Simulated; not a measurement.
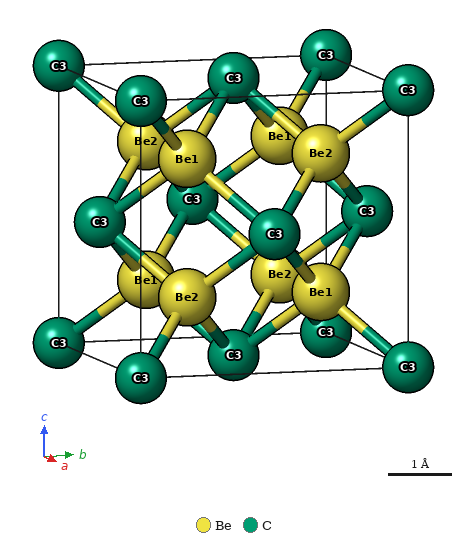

Figure 1. The input geometry (ball-and-stick view of the cell 4 times as large as that of the calculation, set on its symmetry axes, seen slightly off an axis; atoms are numbered from 1 in the order of the input). Near neighbours in the crystal (not all of them lie inside the picture): Be has 4 C at 1.93 Å; C has 8 Be at 1.93 Å.

## Run report: Be$_{2}$C, single-point calculation

System: Be$_{2}$C (Fm-3m, 3 atoms in the cell).
Method: DFT, PBE, plane waves, norm-conserving potentials, no spin polarisation.

The structure derives from an entry of the Crystallography Open Database. Figures and captions count atoms from 1; the log counts them from 0 in places.

**Input**
```yaml
crystal:
  lattice:
    - [0.0, 2.2341020271, 2.2341020271]
    - [2.2341020271, 0.0, 2.2341020271]
    - [2.2341020271, 2.2341020271, 0.0]
  atoms:
    - { symbol: Be, position: [0.25, 0.25, 0.25] }
    - { symbol: Be, position: [0.75, 0.75, 0.75] }
    - { symbol: C, position: [0.0, 0.0, 0.0] }
basis:
  ecutwfc: 420
kpoints:
  mp_grid: { grid: [8, 8, 8] }
hamiltonian:
  xc: pbe
  pseudopotentials: { kind: nc, accuracy: standard }
scf:
  occupations: { method: gaussian, width: 0.02 }
output:
  forces: true
  eigenvalues: true
  stress: true
accuracy: high
```

Machine: 1 thread of Intel Xeon (Granite Rapids), 128 GiB of memory available, shared host.

Command:
```bash
dft run input.yaml --threads 1 --pin off --max-ram 2560MiB --backend cpu --events-out ev --progress --plain --runs-dir out
```

**Output**
```
Warning: basis.ecutwfc = 420 eV is below the records' recommended 1197.300995 eV, and the density's cutoff is lower with it unless basis.ecutrho_ratio is high enough to keep the records' density cutoff: compare with a run at a higher cutoff
Engine: dft, x86_64-unknown-linux-gnu
Pseudopotentials: kind: nc
Pseudopotential: Be, nc, valence charge 4, recommended cutoff 1197.300995 eV (normal), Be.nc.paw (PseudoDojo's, or run here from an input of PseudoDojo's; its table is named by hamiltonian.pseudopotentials.accuracy)
Pseudopotential: C, nc, valence charge 4, recommended cutoff 1115.666836 eV (normal), C.nc.paw (PseudoDojo's, or run here from an input of PseudoDojo's; its table is named by hamiltonian.pseudopotentials.accuracy)
Functional definition: PBE
  parameter kappa = 0.804
  parameter beta = 0.06672455060314922
  exchange = pbe_x(kappa = kappa, mu = beta*pi^2/3)
  correlation = pbe_c(beta = beta)
Crystal: 3 atoms, lattice volume = 22.302 Å³
Basis set: ecut = 420 eV, 411 PW (Γ), exchange–correlation on 50×50×50 points (8 copies of the dense FFT grid, shifted against one another)
Bands: 10, of which v1, the nominal top of the filled ones, is band 6 counted from 1 (5 counted from 0)
Symmetry: 48 space group operations
Space group: Fm-3m (ITA 225), of the structure as read, at distance tolerance 2.8e-5 Å
k-points: 29 of 512
Non-local potential: Be, projectors of the file, l = 0: 2, l = 1: 2
Non-local potential: C, projectors of the file, l = 0: 2, l = 1: 2
Initial density: superposition of atomic densities (chi_scale 0.1, normalization cell, long waves kept (reshape's long-wave potential 0.00 eV rms))
Initial wavefunctions: pseudopotential atomic-orbital guess
Functional: x = pbe(κ = 0.804, μ = 0.2195149727645171), c = pbe(β = 0.06672455060314922)
SCF iter   1: F=—  HF=-897.218367 eV  |F-HF|=—  |Δ(HF+E_count)|=         —  Δρ=3.27e-1  dr2=3.38e0  ethr=3.10e-3  ⟨swp⟩=5.9  Hψ=2034  notcnv=0
preconditioner: auto → none  [insulator: Δε(μ)=1.789 eV  Ē_g=13.534 eV  σ=0.020 eV  W_gap=1.00  n_scr=8 (ndim 8)  ℏωp=22.2 eV  f_vac=0.000  D(μ)=0.00/eV (n_scr^D=0)  ε∞_Penn≈3.7]
SCF iter   2: F=—  HF=-896.343239 eV  |F-HF|=—  |Δ(HF+E_count)|=   8.75e-1  Δρ=1.58e-1  dr2=5.62e-1  ethr=3.10e-3  ⟨swp⟩=2.4  Hψ=772  notcnv=0
SCF iter   3: F=—  HF=-896.247388 eV  |F-HF|=—  |Δ(HF+E_count)|=   9.59e-2  Δρ=5.55e-2  dr2=9.09e-2  ethr=3.10e-3  ⟨swp⟩=2.3  Hψ=490  notcnv=0
SCF iter   4: F=—  HF=-896.232255 eV  |F-HF|=—  |Δ(HF+E_count)|=   1.51e-2  Δρ=1.60e-3  dr2=1.68e-4  ethr=7.58e-4  ⟨swp⟩=3.0  Hψ=503  notcnv=0
SCF iter   5: F=—  HF=-896.232352 eV  |F-HF|=—  |Δ(HF+E_count)|=   9.68e-5  Δρ=2.70e-4  dr2=9.31e-6  ethr=1.40e-6  ⟨swp⟩=2.1  Hψ=470  notcnv=0
SCF iter   6: F=—  HF=-896.230391 eV  |F-HF|=—  |Δ(HF+E_count)|=   1.96e-3  Δρ=4.16e-5  dr2=3.34e-7  ethr=7.76e-8  ⟨swp⟩=2.0  Hψ=464  notcnv=0
iter 7 met the thresholds in force, and the SCF goes on for the forces or the stress (scf.convergence.dr2_threshold)
SCF iter   7: F=-896.230391 eV  HF=-896.230391 eV  |F-HF|=3.77e-10  |Δ(HF+E_count)|=   4.42e-8  Δρ=5.01e-6  dr2=1.07e-9  ethr=8.33e-10  ⟨swp⟩=5.1  Hψ=1338  notcnv=0
SCF iter   8: F=—  HF=-896.230391 eV  |F-HF|=—  |Δ(HF+E_count)|=  4.95e-10  Δρ=1.46e-6  dr2=1.26e-10  ethr=1.00e-12  ⟨swp⟩=5.4  Hψ=1057  notcnv=0
SCF iter   9: F=-896.230391 eV  HF=-896.230391 eV  |F-HF|=1.02e-12  |Δ(HF+E_count)|=  6.87e-11  Δρ=1.75e-7  dr2=1.99e-12  ethr=1.00e-12  ⟨swp⟩=5.2  Hψ=988  notcnv=0
SCF 1 converged in 9 iterations: F = -896.230391 eV  dr2 = 1.99e-12
SCF converged after 9 iterations
Free energy (F): -896.230391 eV
Harris-Foulkes:  -896.230391 eV  (|F-HF|=1.02e-12)
Internal energy: -896.230391 eV  (E = F + TS)
E sigma→0 (E₀):  -896.230391 eV
Fermi energy:    9.760355 eV
--- Per-component energies (eV) ---
  E_band       = -328.201606
  E_kinetic    = 528.436913
  E_local      = -435.279328  (includes V_loc(G=0)·N_el)
  E_nonlocal   = -429.564370
  E_hartree    = 116.764491
  E_xc         = -183.083198
  E_vxc        = -225.323797  (∫ρ·V_xc dr)
  E_ewald      = -493.504900
  E_smearing   = -0.000000  (= −TS)
  E_closure    = 0.000000  (closes the sum)
  Σ components = -896.230391   (vs F -896.230391, Δ=0.00e0)
--- Forces (eV/Å), atoms counted from 1 ---
  atom   1  Be    -0.00000000    -0.00000000     0.00000000
  atom   2  Be    -0.00000000     0.00000000    -0.00000000
  atom   3  C     -0.00000000     0.00000000     0.00000000
  max |Σ_I F_I| component: 4.86e-17 eV/Å
--- Stress (GPa, compression-positive) ---
       -9.979368       0.000000       0.000000
        0.000000      -9.979368      -0.000000
       -0.000000      -0.000000      -9.979368
  P = ⅓ Tr σ = -9.9794 GPa (-99.794 kbar)
--- Band table (eV; the first three rows and the last of 29) ---
  k-point 0: bands = ["-87.5832", "-87.2835", "-4.6783", "9.3179", "9.3179", "9.3179", "12.9399", "12.9399", "12.9399", "15.1724"]
  k-point 1: bands = ["-88.6087", "-87.5303", "-4.6126", "7.4460", "8.8610", "8.8610", "13.5585", "13.5585", "14.0088", "15.8633"]
  k-point 2: bands = ["-88.5282", "-88.2782", "-4.0052", "4.7041", "8.1494", "8.1494", "14.2353", "14.2353", "15.0261", "17.2487"]
  k-point 28: bands = ["-88.7019", "-88.7019", "-1.7080", "3.3503", "3.9512", "3.9512", "14.7499", "16.4676", "18.6685", "18.6685"]
```

**Results in brief**

- outcome: converged
- space group (tolerance 0.01 Å): Fm-3m (225)
- electrons treated: 12
- free energy: −896.2304 eV
- Fermi energy: 9.760 eV
- gap on the k-point mesh: 0.88 eV
- pressure: −9.98 GPa
- largest force (length of the vector): under 0.001 eV/Å
- peak memory: 0.29 GiB

**Notes**

Settings chosen away from the usual ones: hamiltonian.pseudopotentials set to {"kind": "nc", "accuracy": "standard"}; kpoints.mp_grid.grid set to [8, 8, 8] (from [12, 12, 12]); accuracy set to high. These settings are looser than, or depart from, a standard set-up, so the numbers are not reference values for this system. The program warns: the cutoff is below the recommended one.

Run time: the run behind this (3 atoms in its input) took 0.35 s of wall time on one thread of Intel Xeon 6975P-C (Granite Rapids). The machine was shared, and the program was a development build.
